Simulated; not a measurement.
# AlH₅O₂SeSi: single points with varied inputs

How do the results and run time of AlH₅O₂SeSi respond when the settings are drawn wide?

Computed with an electronic-structure code, Gaussian basis. Level: the settings change from run to run.

**1. The geometry**

The structure was relaxed beforehand with PBE0-D4 in a triple-zeta def2 set.

10 atoms, charge 0, spin multiplicity 1.

Atoms are counted from 1 here; the program's logs count them from 0.

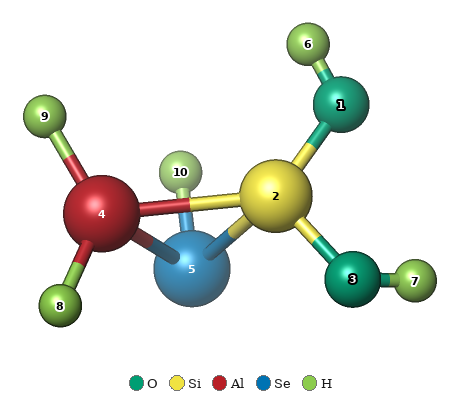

The structure; oxygen teal, silicon yellow, aluminium red, selenium blue, hydrogen green; atoms are numbered from 1 in the order of the file.

Geometry (Å):

```tsv
atom	x (Å)	y (Å)	z (Å)
O1	0.74805	1.72398	0.76931
Si2	0.67224	0.10716	0.48766
O3	2.21314	-0.40236	0.35879
Al4	-1.26726	-1.29633	0.20567
Se5	-0.28400	-0.15205	-1.89399
H6	-0.06203	2.16088	1.04002
H7	2.87400	0.22799	0.05992
H8	-1.01437	-2.85515	0.12385
H9	-2.63396	-0.57800	0.57201
H10	-1.16270	1.01258	-1.72024
```

**2. revPBE/STO-3G**

Options: charge +1, multiplicity 2.

Contents of in.yaml:

```yaml
crystal:
  periodic: [false, false, false]
  atoms:
    - {symbol: O, position_ang: [0.748050, 1.723980, 0.769307]}
    - {symbol: Si, position_ang: [0.672235, 0.107161, 0.487657]}
    - {symbol: O, position_ang: [2.213140, -0.402359, 0.358785]}
    - {symbol: Al, position_ang: [-1.267261, -1.296327, 0.205666]}
    - {symbol: Se, position_ang: [-0.284001, -0.152048, -1.893989]}
    - {symbol: H, position_ang: [-0.062027, 2.160880, 1.040023]}
    - {symbol: H, position_ang: [2.873999, 0.227986, 0.059925]}
    - {symbol: H, position_ang: [-1.014374, -2.855153, 0.123854]}
    - {symbol: H, position_ang: [-2.633957, -0.577997, 0.572014]}
    - {symbol: H, position_ang: [-1.162703, 1.012578, -1.720244]}
basis:
  gaussian: {orbitals: STO-3G}
total_charge: 1
magnetization: {spin_polarized: true, initial_magnetization: 1}
hamiltonian: {xc: {name: revPBE}}
```

Launch:

```sh
$ dft run in.yaml --threads 4 --pin off --events-out ev --progress --plain --max-ram 10444MiB
```

Standard output:

```text
Functional definition: revPBE
  name "revPBE"
  cite "Zhang & Yang, Phys. Rev. Lett. 80, 890 (1998) doi:10.1103/PhysRevLett.80.890"
  cite "Perdew, Burke & Ernzerhof, Phys. Rev. Lett. 77, 3865 (1996) doi:10.1103/PhysRevLett.77.3865"
  parameter kappa = 1.245
  parameter beta = 0.06672455060314922
  exchange = pbe_x(kappa = kappa, mu = beta*pi^2/3)
  correlation = pbe_c(beta = beta)
585 factors; integrals over basis functions are off by at most 3.9e-5 eV
mean field evaluation 1: about -83022.5010 eV, gradient 3.4e1 eV
mean field evaluation 2: about -82937.5080 eV, gradient 1.2e2 eV
mean field evaluation 4: about -83026.8195 eV, gradient 2.3e1 eV
mean field evaluation 8: about -83031.1025 eV, gradient 3.1e-1 eV
mean field evaluation 16: about -83031.0484 eV, gradient 2.1e-4 eV
mean field evaluation 32: about -83029.8065 eV, gradient 1.7e0 eV
mean field -83031.04843842 eV, -3051.3347496459 hartree, gradient 3.4e-5 eV, S^2 0.751607; 4 other end points of the search recorded, 0 dependent functions left out
reference -83031.04847128 eV, -3051.3347508537 hartree; 41, 40 occupied and 10, 11 virtual orbitals, 585 factors
Total energy: -83031.04847128 eV, -3051.3347508537 hartree
```

It took 1.4 s on 4 threads of Arm Neoverse V2, shared host.

⟨S²⟩ 0.752.

**3. revPBE0/def2-mTZVPP**

Options: D4 dispersion, the search for lower states set to off.

in.yaml: that of step 2 with these lines changed.

```diff
@@ -14,5 +14,5 @@
 basis:
-  gaussian: {orbitals: STO-3G}
-total_charge: 1
-magnetization: {spin_polarized: true, initial_magnetization: 1}
-hamiltonian: {xc: {name: revPBE}}
+  gaussian: {orbitals: def2-mTZVPP}
+hamiltonian: {xc: {name: revPBE0}, dispersion: d4}
+scf: {lower_state_search: off}
+output: {forces: true}
```

Launched as before.

Standard output (excerpt; [...] marks lines left out):

```text
Functional definition: revPBE0
  name "revPBE0"
  cite "Zhang & Yang, Phys. Rev. Lett. 80, 890 (1998) doi:10.1103/PhysRevLett.80.890"
  cite "Adamo & Barone, J. Chem. Phys. 110, 6158 (1999) doi:10.1063/1.478522"
  cite "Perdew, Burke & Ernzerhof, Phys. Rev. Lett. 77, 3865 (1996) doi:10.1103/PhysRevLett.77.3865"
[...]
1445 factors; integrals over basis functions are off by at most 1.9e-3 eV
[...]
mean field -83995.20237560 eV, -3086.7667533101 hartree, gradient 3.8e-6 eV, S^2 0.000000; 0 other end points of the search recorded, 0 dependent functions left out
[...]
reference -83995.20241841 eV, -3086.7667548834 hartree; 41, 41 occupied and 117, 117 virtual orbitals, 1445 factors
Total energy: -83995.86753797 eV, -3086.7911975765 hartree
Atom 0 at     0.748050     1.723980     0.769307 Å, force     0.027662     0.309173     0.037675 eV/Å
Atom 1 at     0.672235     0.107161     0.487657 Å, force    -0.270574    -0.195666     0.041589 eV/Å
Atom 2 at     2.213140    -0.402359     0.358785 Å, force     0.289356    -0.120810    -0.008129 eV/Å
Atom 3 at    -1.267261    -1.296327     0.205666 Å, force    -0.049256    -0.057564     0.010585 eV/Å
Atom 4 at    -0.284001    -0.152048    -1.893989 Å, force    -0.045789     0.034493    -0.080346 eV/Å
Atom 5 at    -0.062027     2.160880     1.040023 Å, force    -0.027098     0.033580     0.019801 eV/Å
Atom 6 at     2.873999     0.227986     0.059925 Å, force     0.044400     0.014314    -0.019799 eV/Å
Atom 7 at    -1.014374    -2.855153     0.123854 Å, force     0.009238    -0.017247     0.005022 eV/Å
Atom 8 at    -2.633957    -0.577997     0.572014 Å, force    -0.007108     0.013918     0.000438 eV/Å
Atom 9 at    -1.162703     1.012578    -1.720244 Å, force     0.029169    -0.014190    -0.006835 eV/Å
Dipole moment:     0.055654     0.532570     0.129546 e Å
Checks for a lower state left out: stability, starts, cluster_reference, orbital_swaps, neighbouring_geometries, increment
```

Run time: 2.3 s. Hardware: 4 threads of Arm Neoverse V2, shared host.

Largest force 0.336 eV/Å, dipole 2.65 D.

**4. wB97X/def2-SVP**

Options: atoms shaken by 0.15 Å.

Contents of in.yaml:

```yaml
crystal:
  periodic: [false, false, false]
  atoms:
    - {symbol: O, position_ang: [0.961913, 1.539292, 0.383863]}
    - {symbol: Si, position_ang: [0.703766, -0.082202, 0.466268]}
    - {symbol: O, position_ang: [2.139539, -0.737859, 0.361493]}
    - {symbol: Al, position_ang: [-1.133065, -1.351039, 0.272946]}
    - {symbol: Se, position_ang: [-0.119318, -0.314014, -2.147659]}
    - {symbol: H, position_ang: [-0.119876, 2.113629, 1.294589]}
    - {symbol: H, position_ang: [2.907959, 0.398825, 0.086866]}
    - {symbol: H, position_ang: [-1.122974, -2.965922, -0.045680]}
    - {symbol: H, position_ang: [-2.569600, -0.581813, 0.625913]}
    - {symbol: H, position_ang: [-0.917628, 1.040418, -1.751174]}
basis:
  gaussian: {orbitals: def2-SVP}
hamiltonian: {xc: {name: wB97X}}
```

Launched as before.

Standard output (excerpt; [...] marks lines left out):

```text
Functional definition: wB97X
  name "wB97X"
  cite "Chai & Head-Gordon, J. Chem. Phys. 128, 084106 (2008) doi:10.1063/1.2834918"
  cite "Becke, J. Chem. Phys. 107, 8554 (1997) doi:10.1063/1.475007"
[...]
  # The coefficients of nought are those of the uniform gas.
[...]
      + exact_x_lr(omega)
[...]
      + integral(e_c_pw_opposite_spin*poly(b97_u_opposite, 1, cos1, cos2, cos3, cos4))
1144 factors; integrals over basis functions are off by at most 1.2e-3 eV
330 factors; integrals over basis functions are off by at most 1.0e-5 eV
[...]
mean field -83980.06897672 eV, -3086.2106111592 hartree, gradient 1.3e-5 eV, S^2 0.000000; 0 other end points of the search recorded, 0 dependent functions left out
reference -83980.06894069 eV, -3086.2106098351 hartree; 41, 41 occupied and 80, 80 virtual orbitals, 1144 factors
Total energy: -83980.06894069 eV, -3086.2106098351 hartree
```

It took 4.3 s on 4 threads of Arm Neoverse V2, shared host.

**5. B3LYP/STO-3G**

Set apart from the defaults: D4 dispersion, high accuracy.

Contents of in.yaml:

```yaml
crystal:
  periodic: [false, false, false]
  atoms:
    - {symbol: O, position_ang: [0.748050, 1.723980, 0.769307]}
    - {symbol: Si, position_ang: [0.672235, 0.107161, 0.487657]}
    - {symbol: O, position_ang: [2.213140, -0.402359, 0.358785]}
    - {symbol: Al, position_ang: [-1.267261, -1.296327, 0.205666]}
    - {symbol: Se, position_ang: [-0.284001, -0.152048, -1.893989]}
    - {symbol: H, position_ang: [-0.062027, 2.160880, 1.040023]}
    - {symbol: H, position_ang: [2.873999, 0.227986, 0.059925]}
    - {symbol: H, position_ang: [-1.014374, -2.855153, 0.123854]}
    - {symbol: H, position_ang: [-2.633957, -0.577997, 0.572014]}
    - {symbol: H, position_ang: [-1.162703, 1.012578, -1.720244]}
basis:
  gaussian: {orbitals: STO-3G}
hamiltonian: {xc: {name: B3LYP}, dispersion: d4}
accuracy: high
output: {forces: true}
```

Same command.

Standard output (excerpt; [...] marks lines left out):

```text
Functional definition: B3LYP
  name "B3LYP"
  cite "Stephens, Devlin, Chabalowski & Frisch, J. Phys. Chem. 98, 11623 (1994) doi:10.1021/j100096a001"
  cite "Becke, Phys. Rev. A 38, 3098 (1988) doi:10.1103/PhysRevA.38.3098"
  cite "Lee, Yang & Parr, Phys. Rev. B 37, 785 (1988) doi:10.1103/PhysRevB.37.785"
  cite "Vosko, Wilk & Nusair, Can. J. Phys. 58, 1200 (1980) doi:10.1139/p80-159"
[...]
963 factors; integrals over basis functions are off by at most 2.9e-8 eV
[...]
mean field -83046.38104864 eV, -3051.8982126788 hartree, gradient 2.0e-8 eV, S^2 0.000000; 0 other end points of the search recorded, 0 dependent functions left out
[...]
reference -83046.38108730 eV, -3051.8982140995 hartree; 41, 41 occupied and 10, 10 virtual orbitals, 963 factors
Total energy: -83046.85680191 eV, -3051.9156962888 hartree
Atom 0 at     0.748050     1.723980     0.769307 Å, force     3.566242     0.455329    -0.919261 eV/Å
Atom 1 at     0.672235     0.107161     0.487657 Å, force    -2.931172    -1.629540     0.398662 eV/Å
Atom 2 at     2.213140    -0.402359     0.358785 Å, force    -0.432966    -2.899539     0.925989 eV/Å
Atom 3 at    -1.267261    -1.296327     0.205666 Å, force     0.231989     0.122311    -0.552273 eV/Å
Atom 4 at    -0.284001    -0.152048    -1.893989 Å, force    -0.769840    -0.117795     0.553545 eV/Å
Atom 5 at    -0.062027     2.160880     1.040023 Å, force    -2.861510     0.910333     0.844310 eV/Å
Atom 6 at     2.873999     0.227986     0.059925 Å, force     1.785566     2.425149    -0.943713 eV/Å
Atom 7 at    -1.014374    -2.855153     0.123854 Å, force    -0.253459     1.629055     0.172419 eV/Å
Atom 8 at    -2.633957    -0.577997     0.572014 Å, force     1.485417    -0.738752    -0.349400 eV/Å
Atom 9 at    -1.162703     1.012578    -1.720244 Å, force     0.179733    -0.156551    -0.130278 eV/Å
Dipole moment:    -0.042794     0.443422     0.438347 e Å
```

Run time: 1.9 s. Hardware: 4 threads of Arm Neoverse V2, shared host.

Largest force 3.711 eV/Å, dipole 3.00 D.

**6. B3LYP/ANO-RCC-VTZP**

Options: D3(BJ) with three-body dispersion.

in.yaml: that of step 5 with these lines changed.

```diff
@@ -14,5 +14,4 @@
 basis:
-  gaussian: {orbitals: STO-3G}
-hamiltonian: {xc: {name: B3LYP}, dispersion: d4}
-accuracy: high
+  gaussian: {orbitals: ANO-RCC-VTZP}
+hamiltonian: {xc: {name: B3LYP}, dispersion: d3bjatm}
 output: {forces: true}
```

Same command.

Standard output (excerpt; [...] marks lines left out):

```text
Functional definition: B3LYP
  name "B3LYP"
  cite "Stephens, Devlin, Chabalowski & Frisch, J. Phys. Chem. 98, 11623 (1994) doi:10.1021/j100096a001"
  cite "Becke, Phys. Rev. A 38, 3098 (1988) doi:10.1103/PhysRevA.38.3098"
  cite "Lee, Yang & Parr, Phys. Rev. B 37, 785 (1988) doi:10.1103/PhysRevB.37.785"
  cite "Vosko, Wilk & Nusair, Can. J. Phys. 58, 1200 (1980) doi:10.1139/p80-159"
[...]
1916 factors; their error is unknown
[...]
mean field -84810.69954761 eV, -3116.7357216178 hartree, gradient 2.0e-5 eV, S^2 0.000000; 0 other end points of the search recorded, 0 dependent functions left out
[...]
reference -84810.69989113 eV, -3116.7357342421 hartree; 41, 41 occupied and 200, 200 virtual orbitals, 1916 factors
Total energy: -84811.20474018 eV, -3116.7542871022 hartree
Relativity: scalar
Atom 0 at     0.748050     1.723980     0.769307 Å, force     0.024688     0.329865     0.060356 eV/Å
Atom 1 at     0.672235     0.107161     0.487657 Å, force    -0.351229    -0.275907     0.143598 eV/Å
Atom 2 at     2.213140    -0.402359     0.358785 Å, force     0.336707    -0.085520    -0.046438 eV/Å
Atom 3 at    -1.267261    -1.296327     0.205666 Å, force    -0.148037    -0.102385     0.057506 eV/Å
Atom 4 at    -0.284001    -0.152048    -1.893989 Å, force    -0.011986     0.011812    -0.208364 eV/Å
Atom 5 at    -0.062027     2.160880     1.040023 Å, force    -0.010048     0.061350     0.006580 eV/Å
Atom 6 at     2.873999     0.227986     0.059925 Å, force     0.075134    -0.000034    -0.007766 eV/Å
Atom 7 at    -1.014374    -2.855153     0.123854 Å, force    -0.020808     0.119563     0.015238 eV/Å
Atom 8 at    -2.633957    -0.577997     0.572014 Å, force     0.113390    -0.070026    -0.013219 eV/Å
Atom 9 at    -1.162703     1.012578    -1.720244 Å, force    -0.007813     0.011282    -0.007490 eV/Å
Dipole moment:     0.062628     0.480923     0.089238 e Å
```

Wall time 13 s (4 threads of Arm Neoverse V2, shared host); peak memory 1.2 GiB.

Largest force 0.469 eV/Å, dipole 2.37 D.

(Continued in part 2 of 2.)
